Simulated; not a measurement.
In doubt: masses and optical values from hybrid runs of this build are listed as unsure (in some of the runs), which bears on the screening that GW takes from such a start.

The crystal is Te2Mo (layers cut from the bulk crystal).

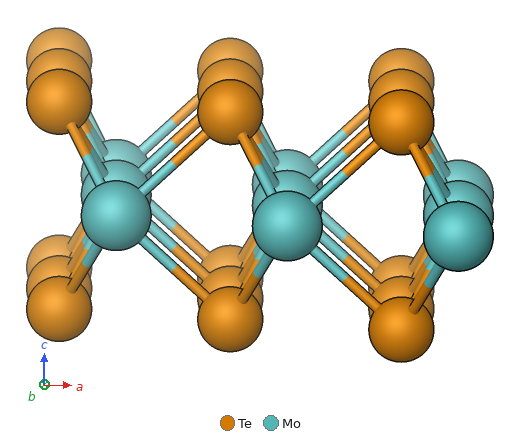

The structure (tellurium orange, molybdenum teal). 3×3×1 cells are drawn.

The cell holds 3 atoms: 2 Te and 1 Mo. Its edges and angles: a = 3.444 Å, b = 3.444 Å, c = 30.500 Å, α = 90.0°, β = 90.0°, γ = 120.0°. It derives from Te2Mo. Vacuum lies along c.

```xyz
3
Lattice="3.4442 0.0000 0.0000 -1.7221 2.9828 0.0000 0.0000 0.0000 30.5000" Properties=species:S:1:pos:R:3
Te    0.0000    1.9885   13.4343
Mo    1.7221    0.9943   15.2500
Te    0.0000    1.9885   17.0657
```

The structure was relaxed with PBEsol-D3(BJ). The runs that relaxed it are not among those shown. Spin-orbit coupling is left out unless a run names it. PAW set soft_2, made with PBE.

Gaps computed with an electronic-structure code without a self-energy: HSE06 1.73 eV and r2SCAN 1.38 eV.

Estimate the G0W0@HSE06 gap with 9×9×1 mesh, 330 empty bands, screening to 60 eV, default PAW files.

About 1.96 eV: on its mesh the run moves the gap from 1.77 eV by +0.23 eV, and the mesh misses the edges by 0.04 eV. Among the scalar-relativistic levels given, HSE06 is nearest (−0.23 eV). Bands and cutoff are finite, so the gap is not at the basis limit. The miss can reach some tenths of an eV and take either sign; the mesh is an error of its own. The mesh in the plane is coarse for a sheet; gap and any exciton binding can still move on denser ones. The many-body steps are scalar-relativistic: spin-orbit coupling is not in them.

Run times and hardware (Te2Mo, 3 atoms), all on 1 × NVIDIA GB200 with 32 threads of Arm Neoverse V2, shared host:

| run | level | k-mesh | cutoff | empty bands | screening cutoff | frequencies | wall time |
| --- | --- | --- | --- | --- | --- | --- | --- |
| SCF and bands | HSE06 | 6×6×1 | 420 eV | – | – | – | 4.5 s |
| SCF and bands | r2SCAN | 6×6×1 | 500 eV | – | – | – | 1.7 s |
| G0W0 | HSE06 | 9×9×1 | 420 eV | 330 | 60 eV | contour deformation | 29 s |

[Paths, hosts, dates, memory and timing lines, banners, echoed tables and standing remarks are left out of the program output.]

[Logs are printed without paths, hosts, clocks, repeated set-up lines and the standing remarks that a program may print on its own settings, such as how far it seeks lower states.]

[Runs of the session that timed out or met a known fault of the program may be left out.]

[Cells called generated may have been cut or substituted from an entry of the Crystallography Open Database or the Materials Project.]

[Hosts, paths, dates, database ids (printed as entryN), source tags and the programs' standing remarks are cut or masked in the printed files.]
